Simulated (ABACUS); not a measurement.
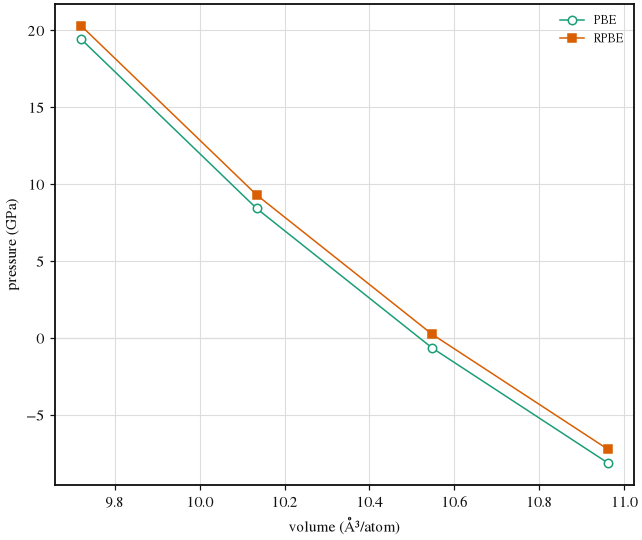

Method: DFT in plane waves or numerical atomic orbitals with pseudopotentials, no spin polarisation; energies at scaled volumes of the given cell, shape and fractions fixed, counted from the fit's minimum, third-order Birch-Murnaghan fit (ABACUS 3.10.1). All runs: no spin polarisation.

```csv
setting,value
k mesh,8×8×4
occupations,Fermi–Dirac
smearing width,0.05 eV
potentials,PseudoDojo NC SR 0.4.1 PBE standard
wave cutoff,1116 eV
density cutoff,4463 eV
```

Pressure against volume, with one curve for each functional, for SiC (space group P6_3mc).

The fitted equilibrium volumes, smallest first, are PBE 10.518, RPBE 10.563 Å³/atom. The fitted bulk moduli, smallest first, are RPBE 208.4, PBE 212.0 GPa. For PBE, the pressure falls from 19.42 GPa at volume 9.72 Å³/atom to −8.13 GPa at 10.96 Å³/atom, and changes sign near 10.52 Å³/atom. For RPBE, the pressure falls from 20.29 GPa at volume 9.72 Å³/atom to −7.24 GPa at 10.96 Å³/atom, and changes sign near 10.56 Å³/atom.

Keep in mind: shape and atomic fractions are frozen while scaling, which makes layered, chain and framework solids too stiff.

Wall times with 4 atoms in the input, where recorded: RPBE equation of state (4 runs), 5.3 to 6 s each on 4 MPI ranks of Intel Xeon Platinum 8559C (Emerald Rapids); PBE equation of state (4 runs), 6.9 to 8.8 s each on 4 MPI ranks of Intel Xeon Platinum 8488C (Sapphire Rapids). The times give a sense of scale, and aren't a controlled comparison. The hosts were shared with other jobs.
